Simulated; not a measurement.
# WC seen along its three axes

WC in the tetragonal space group P4/nmm; a = 3.034 Å and c = 4.463 Å. The picture shows the structure after relaxing cell and atoms with PBEsol.

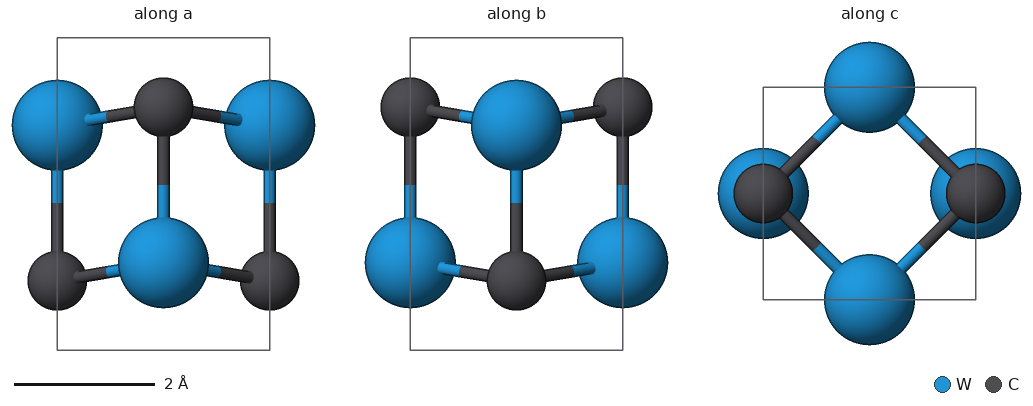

Down c the outline of the cell is a square, 3.03 Å on a side. The other two views show the cell's height c = 4.46 Å.

Atoms that lie behind one another merge in such a view: the 8 balls drawn show at 6 places down a, 6 places down b and 4 places down c.

The run says nothing on whether this crystal structure is the stable one.

The run (cell relaxation, PBEsol, WC, 4 atoms, k-mesh 14×14×10, cutoff 420 eV) took 21 s on 4 threads of Arm Neoverse V1, shared host.
